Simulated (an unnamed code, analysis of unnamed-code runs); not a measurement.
# CsCaBr3 (Pm-3m), nudged elastic band: V_Br hop (4.0 Å) (q = +1)

How high is the barrier when Br changes place in CsCaBr3 (Pm-3m)? The case: V_Br hop (4.0 Å), charge +1, in a cell of 40 host atoms with 1 Br taken out.

Main program and level: unnamed code; plane-wave PAW DFT, PBEsol; nudged elastic band between two relaxed defect structures at fixed charge in a uniform background.

**1. Starting point**

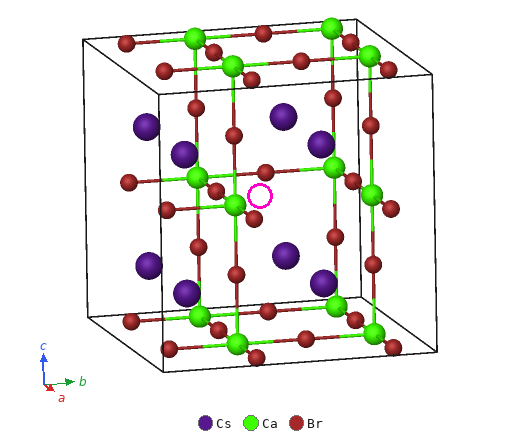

The starting structure, seen slightly off an axis (caesium purple, calcium green, bromine red). A ring marks the middle of the ideal hop wherever no atom is near it. Some periodic images of atoms are drawn too.

The cell holds 39 atoms: 8 Cs, 8 Ca and 23 Br. Cell: a = 11.275 Å, b = 11.275 Å, c = 11.275 Å, α = 90.0°, β = 90.0°, γ = 90.0°. It derives from CsCaBr3 (space group Pm-3m). Nearest the centre at fractional (0.125, 0.375, 0.250): Ca2 at 1.99 Å, Br4 at 1.99 Å, Br5 at 3.45 Å, Br10 at 3.45 Å, Cs11 at 3.45 Å, Cs15 at 3.45 Å, Ca12 at 4.46 Å, Br3 at 4.46 Å. The cell carries charge +1.

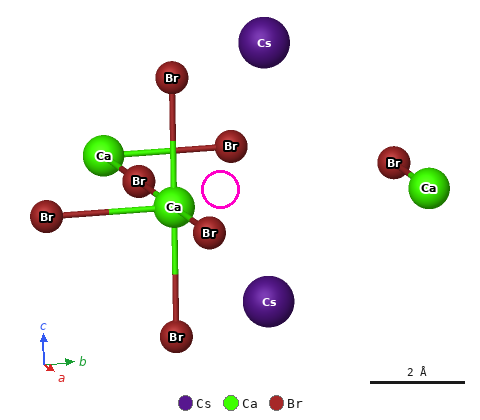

The atoms within 5 Å of the centre. A ring marks the middle of the ideal hop wherever no atom is near it.

The cell's shortest repeat is 11.3 Å.

**2. Relaxation of the start point, charge +1**

The ends come first: from an unrelaxed start the top is counted from too high an energy, and the barrier comes out too low. Small random displacements break the symmetry of the ideal sites, so that the defect can distort if it gains by it. The charge of +1 is set by the electron count, and a uniform background keeps the cell neutral.

Contents of qp1_c40k1s.start/input.yaml:

```yaml
crystal:
  lattice:
    - [11.27549481, 0.0, 0.0]
    - [0.0, 11.27549481, 0.0]
    - [0.0, 0.0, 11.27549481]
  atoms:
    - { symbol: Cs, position: [0.0, 0.0, 0.0] }
    - { symbol: Ca, position: [0.25, 0.25, 0.25] }
    - { symbol: Br, position: [0.25, 0.0, 0.25] }
    - { symbol: Br, position: [0.0, 0.25, 0.25] }
    - { symbol: Br, position: [0.25, 0.25, 0.0] }
    - { symbol: Cs, position: [0.0, 0.0, 0.5] }
    - { symbol: Ca, position: [0.25, 0.25, 0.75] }
    - { symbol: Br, position: [0.25, 0.0, 0.75] }
    - { symbol: Br, position: [0.0, 0.25, 0.75] }
    - { symbol: Br, position: [0.25, 0.25, 0.5] }
    - { symbol: Cs, position: [0.0, 0.5, 0.0] }
    - { symbol: Ca, position: [0.25, 0.75, 0.25] }
    - { symbol: Br, position: [0.0, 0.75, 0.25] }
    - { symbol: Br, position: [0.25, 0.75, 0.0] }
    - { symbol: Cs, position: [0.0, 0.5, 0.5] }
    - { symbol: Ca, position: [0.25, 0.75, 0.75] }
    - { symbol: Br, position: [0.25, 0.5, 0.75] }
    - { symbol: Br, position: [0.0, 0.75, 0.75] }
    - { symbol: Br, position: [0.25, 0.75, 0.5] }
    - { symbol: Cs, position: [0.5, 0.0, 0.0] }
    - { symbol: Ca, position: [0.75, 0.25, 0.25] }
    - { symbol: Br, position: [0.75, 0.0, 0.25] }
    - { symbol: Br, position: [0.5, 0.25, 0.25] }
    - { symbol: Br, position: [0.75, 0.25, 0.0] }
    - { symbol: Cs, position: [0.5, 0.0, 0.5] }
    - { symbol: Ca, position: [0.75, 0.25, 0.75] }
    - { symbol: Br, position: [0.75, 0.0, 0.75] }
    - { symbol: Br, position: [0.5, 0.25, 0.75] }
    - { symbol: Br, position: [0.75, 0.25, 0.5] }
    - { symbol: Cs, position: [0.5, 0.5, 0.0] }
    - { symbol: Ca, position: [0.75, 0.75, 0.25] }
    - { symbol: Br, position: [0.75, 0.5, 0.25] }
    - { symbol: Br, position: [0.5, 0.75, 0.25] }
    - { symbol: Br, position: [0.75, 0.75, 0.0] }
    - { symbol: Cs, position: [0.5, 0.5, 0.5] }
    - { symbol: Ca, position: [0.75, 0.75, 0.75] }
    - { symbol: Br, position: [0.75, 0.5, 0.75] }
    - { symbol: Br, position: [0.5, 0.75, 0.75] }
    - { symbol: Br, position: [0.75, 0.75, 0.5] }
total_charge: 1
basis:
  ecutwfc: 420
  xc_grid: 2
hamiltonian:
  xc: pbesol
kpoints:
  mp_grid: { grid: [1, 1, 1], shift: [0.25, 0.25, 0.25] }
scf:
  occupations: { method: fixed }
  max_iter: 120
output:
  forces: true
relax:
  f_tol: 0.02
  max_steps: 70
  random_displacement: { amplitude: 0.03, seed: 8095 }
```

Launch:

```
> dft run input.yaml --threads 8 --pin off --max-ram 14131MiB --backend cpu --events-out ev --progress --plain --runs-dir out
```

Numbers of over 12 decimals in the logs are rounded to 6 here.

Log:

```text
[... repeated set-up lines and file paths are left out, and long positions are rounded to six places ...]
The last accepted step is kept in <dir> (removed where the run ends without a failure and the disk answers)
Engine: dft, aarch64-unknown-linux-gnu
Pseudopotentials: kind: paw
Pseudopotential: Cs, paw, valence charge 9, recommended cutoff 420 eV (normal), Cs.paw
Pseudopotential: Ca, paw, valence charge 10, recommended cutoff 420 eV (normal), Ca.paw
Pseudopotential: Br, paw, valence charge 7, recommended cutoff 420 eV (normal), Br.paw
Functional definition: PBEsol
  exchange = pbesol_x
  correlation = pbesol_c
Crystal: 39 atoms, lattice volume = 1433.530 Å³
Basis set: ecut = 420 eV, 28113 PW (Γ), exchange–correlation on 160×160×160 points (8 copies of the dense FFT grid, shifted against one another)
Bands: 195, of which v1, the nominal top of the filled ones, is band 156 counted from 1 (155 counted from 0)
Symmetry: 1 space group operations
k-points: 1
Non-local potential: Cs, projectors of the file, l = 0: 3, l = 1: 2, l = 2: 2, l = 3: 2
Non-local potential: Ca, projectors of the file, l = 0: 3, l = 1: 2, l = 2: 2
Non-local potential: Br, projectors of the file, l = 0: 2, l = 1: 2, l = 2: 2
PAW form: soft (Blöchl's): semilocal exchange-correlation on the pseudo side does not see the compensation charge
PAW frozen core: Cs, regenerated for the run's functional, and the local potential with it (the file was generated under x = pbe(κ = 0.804, μ = 0.219515), c = pbe(β = 0.066725))
PAW frozen core: Ca, regenerated for the run's functional, and the local potential with it (the file was generated under x = pbe(κ = 0.804, μ = 0.219515), c = pbe(β = 0.066725))
PAW frozen core: Br, regenerated for the run's functional, and the local potential with it (the file was generated under x = pbe(κ = 0.804, μ = 0.219515), c = pbe(β = 0.066725))
PAW one-centre angular grid: Cs, 194 points (default); XC on 64 Gauss nodes
PAW one-centre angular grid: Ca, 110 points (default); XC on 64 Gauss nodes
PAW one-centre angular grid: Br, 110 points (default); XC on 64 Gauss nodes
Initial density: superposition of atomic densities (neutral atoms scaled as one to the charged cell's electrons: chi_scale 0, normalization atom), corrected by the library's trained network
Initial wavefunctions: pseudopotential atomic-orbital guess
Functional: x = pbesol(κ = 0.804, μ = 0.123457), c = pbesol(β = 0.046)
SCF iter   1: F=—  HF=-122056.154078 eV  |F-HF|=—  |Δ(HF+E_count)|=         —  Δρ=2.05e-3  dr2=1.70e-1  ethr=1.77e-3  ⟨swp⟩=17.0  Hψ=1290  notcnv=0  defer=36
preconditioner: auto → Resta (q_TF=auto, 2.116 Å⁻¹)  ε∞=2.9  [insulator: Δε(μ)=3.265 eV  Ē_g=10.969 eV  n_scr=250 (ndim 8)  ℏωp=14.9 eV  f_vac=0.040  ε∞_Penn≈2.9]
SCF iter   2: F=—  HF=-122056.114184 eV  |F-HF|=—  |Δ(HF+E_count)|=   3.99e-2  Δρ=1.07e-3  dr2=5.52e-2  ethr=5.46e-5  ⟨swp⟩=6.0  Hψ=367  notcnv=0  defer=37
SCF iter   3: F=—  HF=-122056.113664 eV  |F-HF|=—  |Δ(HF+E_count)|=   5.20e-4  Δρ=3.18e-4  dr2=5.23e-3  ethr=1.77e-5  ⟨swp⟩=5.0  Hψ=324  notcnv=0  defer=37
SCF iter   4: F=—  HF=-122056.117092 eV  |F-HF|=—  |Δ(HF+E_count)|=   3.43e-3  Δρ=1.30e-4  dr2=7.46e-4  ethr=1.68e-6  ⟨swp⟩=6.0  Hψ=352  notcnv=0  defer=37
SCF iter   5: F=—  HF=-122056.119048 eV  |F-HF|=—  |Δ(HF+E_count)|=   1.96e-3  Δρ=4.38e-5  dr2=9.86e-5  ethr=2.39e-7  ⟨swp⟩=6.0  Hψ=326  notcnv=0  defer=37
SCF iter   6: F=—  HF=-122056.119354 eV  |F-HF|=—  |Δ(HF+E_count)|=   3.06e-4  Δρ=1.30e-5  dr2=3.48e-6  ethr=3.21e-9  ⟨swp⟩=4.0  Hψ=901  notcnv=0
SCF iter   7: F=-122056.119370 eV  HF=-122056.119369 eV  |F-HF|=9.06e-7  |Δ(HF+E_count)|=   1.52e-5  Δρ=3.42e-6  dr2=2.63e-7  ethr=1.12e-9  ⟨swp⟩=2.0  Hψ=602  notcnv=0
SCF 1 converged in 7 iterations: F = -122056.119370 eV  dr2 = 2.63e-7
  greatest PAW one-centre occupation: 0.995 electrons in one spin orbital (limit 2), on the Ca atom at site 15 (counted from 0), in its partial waves of l = 0
relax step   1: F+E_penalty+E_count = -122056.11937014 eV  Δ(F+E_penalty+E_count) = +0.000e0 eV  max|allowed force component| = 7.810e-1 eV/Å  Δτ_max = 0.0000 Å  (7 SCF iters, dr2 threshold 1.00e-5 eV, accepted)
[... the SCF cycles and remarks between the steps are left out from here to the last step ...]
relax step   2: F+E_penalty+E_count = -122056.58290608 eV  Δ(F+E_penalty+E_count) = -4.635e-1 eV  max|allowed force component| = 1.044e-1 eV/Å  Δτ_max = 0.1533 Å  (6 SCF iters, dr2 threshold 3.81e-5 eV, accepted)
relax step   3: F+E_penalty+E_count = -122056.68267841 eV  Δ(F+E_penalty+E_count) = -9.977e-2 eV  max|allowed force component| = 4.886e-2 eV/Å  Δτ_max = 0.2000 Å  (7 SCF iters, dr2 threshold 6.81e-7 eV, accepted)
relax step   4: F+E_penalty+E_count = -122056.69269773 eV  Δ(F+E_penalty+E_count) = -1.002e-2 eV  max|allowed force component| = 4.330e-2 eV/Å  Δτ_max = 0.1321 Å  (6 SCF iters, accepted)
relax step   5: F+E_penalty+E_count = -122056.71453173 eV  Δ(F+E_penalty+E_count) = -2.183e-2 eV  max|allowed force component| = 3.161e-2 eV/Å  Δτ_max = 0.2000 Å  (6 SCF iters, dr2 threshold 4.11e-7 eV, accepted)
relax step   6: F+E_penalty+E_count = -122056.73859331 eV  Δ(F+E_penalty+E_count) = -2.406e-2 eV  max|allowed force component| = 7.028e-2 eV/Å  Δτ_max = 0.1979 Å  (6 SCF iters, dr2 threshold 5.32e-7 eV, accepted)
relax step   7: F+E_penalty+E_count = -122056.77180791 eV  Δ(F+E_penalty+E_count) = -3.321e-2 eV  max|allowed force component| = 1.170e-1 eV/Å  Δτ_max = 0.1994 Å  (6 SCF iters, dr2 threshold 2.63e-6 eV, accepted)
relax step   8: F+E_penalty+E_count = -122056.78408777 eV  Δ(F+E_penalty+E_count) = -1.228e-2 eV  max|allowed force component| = 1.072e-1 eV/Å  Δτ_max = 0.1701 Å  (5 SCF iters, dr2 threshold 1.37e-5 eV, accepted)
relax step   9: F+E_penalty+E_count = -122056.79367256 eV  Δ(F+E_penalty+E_count) = -9.585e-3 eV  max|allowed force component| = 5.761e-2 eV/Å  Δτ_max = 0.0697 Å  (5 SCF iters, dr2 threshold 9.67e-6 eV, accepted)
relax step  10: F+E_penalty+E_count = -122056.79625972 eV  Δ(F+E_penalty+E_count) = -2.587e-3 eV  max|allowed force component| = 1.047e-2 eV/Å  Δτ_max = 0.0188 Å  (5 SCF iters, dr2 threshold 9.58e-7 eV, accepted)
iter 1 solved again at ethr=6.65e-11 eV; its pass at ethr=3.10e-3 eV (dr2=2.07e-7 eV) is discarded
SCF iter   1: F=—  HF=-122056.796041 eV  |F-HF|=—  |Δ(HF+E_count)|=         —  Δρ=3.26e-6  dr2=2.10e-7  ethr=6.65e-11  ⟨swp⟩=2.0  Hψ=425  notcnv=0  defer=33
SCF iter   2: F=—  HF=-122056.796260 eV  |F-HF|=—  |Δ(HF+E_count)|=   2.18e-4  Δρ=1.84e-6  dr2=9.43e-8  ethr=3.21e-11  ⟨swp⟩=3.0  Hψ=735  notcnv=0
SCF iter   3: F=-122056.796260 eV  HF=-122056.796260 eV  |F-HF|=4.71e-8  |Δ(HF+E_count)|=   2.39e-7  Δρ=7.68e-7  dr2=1.82e-8  ethr=3.02e-11  ⟨swp⟩=2.0  Hψ=607  notcnv=0
SCF 11 converged in 3 iterations: F = -122056.796260 eV  dr2 = 1.82e-8
relax step  11: F+E_penalty+E_count = -122056.79625979 eV  Δ(F+E_penalty+E_count) = -7.478e-8 eV  max|allowed force component| = 1.049e-2 eV/Å  Δτ_max = 0.0000 Å  (3 SCF iters, accepted)
SCF converged after 3 iterations
Free energy (F): -122056.796260 eV
Harris-Foulkes:  -122056.796260 eV  (|F-HF|=4.71e-8)
Internal energy: -122056.796260 eV  (E = F + TS)
E sigma→0 (E₀):  -122056.796260 eV
Fermi energy:    2.162682 eV
--- Per-component energies (eV) ---
  E_band       = -2226.585112
  E_kinetic    = 6436.558185
  E_local      = -15302.121153  (includes V_loc(G=0)·N_el)
  E_nonlocal   = 2387.001057
  E_hartree    = 4991.313269
  E_xc         = -8493.121681
  E_vxc        = -4771.907436  (∫ρ·V_xc dr)
  E_paw        = -97225.831797  (= ΣΔE_a)
  E_vpaw       = -958.741430  (= ΣTr[D̂ρ^β])
  E_aug_tail   = -0.000064  (compensation charges beyond the density's cutoff)
  E_ewald      = -14854.819927
  E_core_change = 4.225853  (= ΣΔE_core)
  E_smearing   = -0.000000  (= −TS)
  E_closure    = 0.000000  (closes the sum)
  E_deformation_potential = 10.315441  (in the stress; not in F)
  Σ components = -122056.796260   (vs F -122056.796260, Δ=0.00e0)
--- Forces (eV/Å), atoms counted from 1 ---
  atom   1  Cs     0.00102180     0.00335862    -0.00187446
  atom   2  Ca    -0.00707144     0.00296548     0.00013847
  atom   3  Br     0.00034300    -0.00392450    -0.00018934
  atom   4  Br     0.00301788    -0.00085701     0.00094331
  atom   5  Br     0.00091297     0.00081334     0.00286788
  atom   6  Cs    -0.00118998    -0.00094900     0.00143166
  atom   7  Ca    -0.00124754     0.00007335     0.00480988
  atom   8  Br     0.00034063    -0.00240519    -0.00059709
  atom   9  Br     0.00527916    -0.00025548    -0.00089417
  atom  10  Br     0.00209921    -0.00074344    -0.00616882
  atom  11  Cs    -0.00218018    -0.00530677    -0.00285377
  atom  12  Ca    -0.00483466     0.00211947     0.00402252
  atom  13  Br     0.00531102     0.00095693    -0.00165822
  atom  14  Br     0.00039239    -0.00030786     0.00505986
  atom  15  Cs    -0.00268989     0.00168673     0.00183379
  atom  16  Ca    -0.00129365     0.00267001     0.00340122
  atom  17  Br     0.00088835     0.00018370    -0.00089972
  atom  18  Br     0.00540533     0.00043979     0.00090642
  atom  19  Br     0.00134741     0.00087115    -0.00899786
  atom  20  Cs     0.00155451     0.00064815    -0.00347310
  atom  21  Ca     0.01048846     0.00604344    -0.00037277
  atom  22  Br    -0.00185050    -0.00120946     0.00069837
  atom  23  Br    -0.00575895     0.00046204     0.00042574
  atom  24  Br    -0.00050681    -0.00116339     0.00587580
  atom  25  Cs     0.00205475     0.00128601     0.00361864
  atom  26  Ca    -0.00103939     0.00097585     0.00101234
  atom  27  Br     0.00003290    -0.00139348    -0.00078249
  atom  28  Br    -0.00649939     0.00136090    -0.00129130
  atom  29  Br    -0.00220603     0.00020214    -0.00567685
  atom  30  Cs     0.00464193    -0.00150334    -0.00541889
  atom  31  Ca     0.00780016    -0.00504612     0.00145566
  atom  32  Br    -0.00150800     0.00088560     0.00026188
  atom  33  Br    -0.00858792    -0.00132426     0.00050621
  atom  34  Br    -0.00023357     0.00082279     0.00544343
  atom  35  Cs     0.00611095    -0.00060111     0.00456760
  atom  36  Ca    -0.00066023    -0.00085814    -0.00056243
  atom  37  Br    -0.00101955     0.00027349    -0.00039114
  atom  38  Br    -0.00728996    -0.00091565    -0.00060971
  atom  39  Br    -0.00143369    -0.00030400    -0.00657328
  max |Σ_I F_I| component: 5.85e-5 eV/Å
--- Relaxed structure (11 steps of the walk, 11 accepted, 0 SCFs on fresh bases) ---
  F+E_penalty+E_count = -122056.79625979 eV   max|allowed force component| = 1.049e-2 eV/Å
  atoms:
    - { symbol: Cs, position: [-0.020393, -0.000571, -0.023306] }
    - { symbol: Ca, position: [0.245769, 0.232844, 0.247343] }
    - { symbol: Br, position: [0.181412, -0.000169, 0.220278] }
    - { symbol: Br, position: [0.005639, 0.307880, 0.254517] }
    - { symbol: Br, position: [0.255698, 0.299212, 0.006612] }
    - { symbol: Cs, position: [-0.001872, -0.000200, 0.509840] }
    - { symbol: Ca, position: [0.252744, 0.251196, 0.754099] }
    - { symbol: Br, position: [0.256248, 3.376518458773054e-5, 0.784559] }
    - { symbol: Br, position: [0.002524, 0.244790, 0.750548] }
    - { symbol: Br, position: [0.253253, 0.235131, 0.497393] }
    - { symbol: Cs, position: [-0.008350, 0.500131, -0.012931] }
    - { symbol: Ca, position: [0.245913, 0.766884, 0.247249] }
    - { symbol: Br, position: [0.005720, 0.692145, 0.256151] }
    - { symbol: Br, position: [0.253780, 0.701530, 0.006163] }
    - { symbol: Cs, position: [-0.011800, 0.499079, 0.518008] }
    - { symbol: Ca, position: [0.252785, 0.748763, 0.753755] }
    - { symbol: Br, position: [0.249153, 0.499939, 0.719751] }
    - { symbol: Br, position: [0.002588, 0.755145, 0.748682] }
    - { symbol: Br, position: [0.255821, 0.765149, 0.497263] }
    - { symbol: Cs, position: [0.517439, 7.186674071507604e-6, -0.005576] }
    - { symbol: Ca, position: [0.753371, 0.251667, 0.250715] }
    - { symbol: Br, position: [0.790453, -0.000229, 0.250966] }
    - { symbol: Br, position: [0.496689, 0.216965, 0.249144] }
    - { symbol: Br, position: [0.753453, 0.248217, 0.000383] }
    - { symbol: Cs, position: [0.509682, -0.000182, 0.507979] }
    - { symbol: Ca, position: [0.752394, 0.249298, 0.750143] }
    - { symbol: Br, position: [0.746046, -0.000127, 0.745905] }
    - { symbol: Br, position: [0.502641, 0.252620, 0.752103] }
    - { symbol: Br, position: [0.751957, 0.251005, 0.500536] }
    - { symbol: Cs, position: [0.515770, 0.500729, -0.017494] }
    - { symbol: Ca, position: [0.753518, 0.747800, 0.250702] }
    - { symbol: Br, position: [0.703676, 0.499713, 0.249940] }
    - { symbol: Br, position: [0.496917, 0.782541, 0.247072] }
    - { symbol: Br, position: [0.755747, 0.751234, 0.000309] }
    - { symbol: Cs, position: [0.516690, 0.499932, 0.521636] }
    - { symbol: Ca, position: [0.752463, 0.750478, 0.749992] }
    - { symbol: Br, position: [0.754979, 0.499902, 0.751694] }
    - { symbol: Br, position: [0.502719, 0.747288, 0.753390] }
    - { symbol: Br, position: [0.749381, 0.748580, 0.500454] }
```

Wall time 97 s (8 threads of Arm Neoverse N1, shared host); peak memory 1.7 GiB.

Step by step:

```tsv
step	energy less that of the first step (eV)	largest force component (eV/Å)
1	0.0000	0.7810
2	-0.4635	0.1044
3	-0.5633	0.0489
4	-0.5733	0.0433
5	-0.5952	0.0316
6	-0.6192	0.0703
7	-0.6524	0.1170
8	-0.6647	0.1072
9	-0.6743	0.0576
10	-0.6769	0.0105
11	-0.6769	0.0105
```

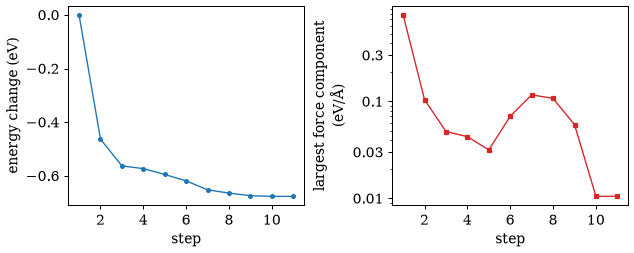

Energy and largest force along the relaxation.

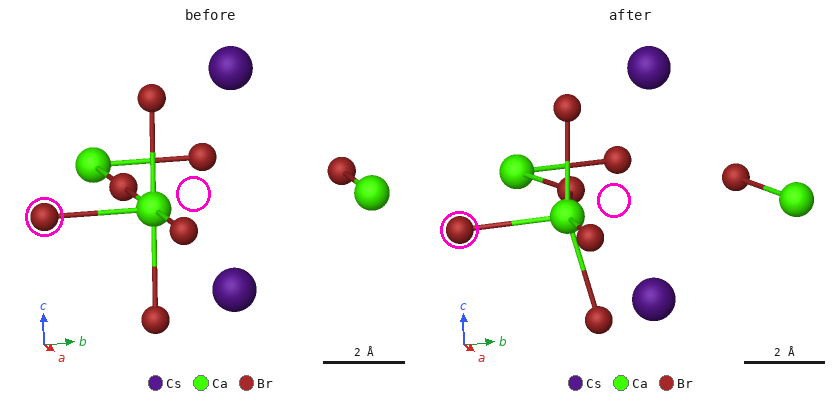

Before and after: the atoms that start within 5 Å of the centre. Br3, which moves most, is ringed if it is among them. A ring with no atom in it marks the middle of the ideal hop.

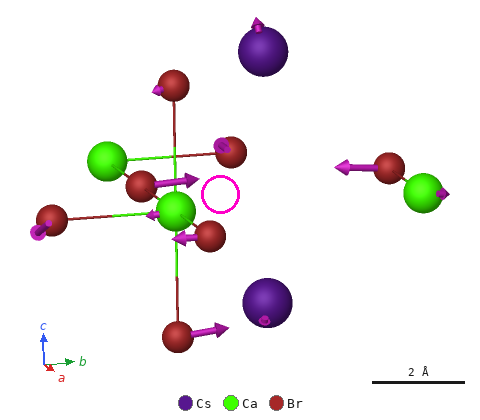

Displacements in the relaxation from the typed sites near the centre, exaggerated; the longest in the cell stands for 0.84 Å. A ring marks the middle of the ideal hop wherever no atom is near it.

The atoms that moved most (Å, from the sites as typed, ahead of the random displacement):

```tsv
atom	dx	dy	dz	length
Br3	-0.774	-0.001	-0.334	0.843
Br4	0.063	0.654	0.052	0.659
Br13	0.064	-0.651	0.071	0.658
Br5	0.063	0.556	0.076	0.565
Br14	0.042	-0.545	0.071	0.552
Br32	-0.523	-0.002	0.000	0.523
Br22	0.455	-0.002	0.012	0.456
Br8	0.070	0.001	0.391	0.397
```

Final coordinates:

```xyz
39
Lattice="11.2755 0.0000 0.0000 0.0000 11.2755 0.0000 0.0000 0.0000 11.2755" Properties=species:S:1:pos:R:3 pbc="T T T"
Cs   -0.2299   -0.0064   -0.2628
Ca    2.7712    2.6254    2.7889
Br    2.0455   -0.0019    2.4837
Br    0.0636    3.4715    2.8698
Br    2.8831    3.3738    0.0746
Cs   -0.0211   -0.0023    5.7487
Ca    2.8498    2.8324    8.5028
Br    2.8893    0.0004    8.8463
Br    0.0285    2.7601    8.4628
Br    2.8556    2.6512    5.6084
Cs   -0.0941    5.6392   -0.1458
Ca    2.7728    8.6470    2.7879
Br    0.0645    7.8043    2.8882
Br    2.8615    7.9101    0.0695
Cs   -0.1331    5.6274    5.8408
Ca    2.8503    8.4427    8.4990
Br    2.8093    5.6371    8.1156
Br    0.0292    8.5146    8.4418
Br    2.8845    8.6274    5.6069
Cs    5.8344    0.0001   -0.0629
Ca    8.4946    2.8377    2.8269
Br    8.9128   -0.0026    2.8298
Br    5.6004    2.4464    2.8092
Br    8.4956    2.7988    0.0043
Cs    5.7469   -0.0021    5.7277
Ca    8.4836    2.8110    8.4582
Br    8.4120   -0.0014    8.4104
Br    5.6675    2.8484    8.4803
Br    8.4787    2.8302    5.6438
Cs    5.8156    5.6460   -0.1973
Ca    8.4963    8.4318    2.8268
Br    7.9343    5.6345    2.8182
Br    5.6030    8.8235    2.7859
Br    8.5214    8.4705    0.0035
Cs    5.8259    5.6370    5.8817
Ca    8.4844    8.4620    8.4565
Br    8.5128    5.6366    8.4757
Br    5.6684    8.4260    8.4948
Br    8.4496    8.4406    5.6429
```

Neighbours of Br4 at the end:

```tsv
atom	distance (Å)
Ca2	2.838
Ca21	2.915
Cs15	3.676
Cs11	3.717
Br5	3.971
Br10	3.996
Br3	4.018
Br32	4.034
Br29	4.036
Br24	4.093
```

Read from the output:

```
free energy                                                                                       : -122056.7963 eV
r.m.s. move of the farther half of the atoms                                                      : 0.1839 Å
largest move from the ideal geometry of this structure, a common shift of the far atoms taken out : 0.8996 Å
```

The relaxation gained 0.677 eV and ended with a largest force component of 0.010 eV/Å.

[end of part 1 of 4]

[Logs are printed without paths, hosts, clocks, repeated set-up lines and the standing remarks that a program may print on its own settings, such as how far it seeks lower states.]

[Hosts, paths, dates, database ids (printed as entryN), source tags and the programs' standing remarks are cut or masked in the printed files.]
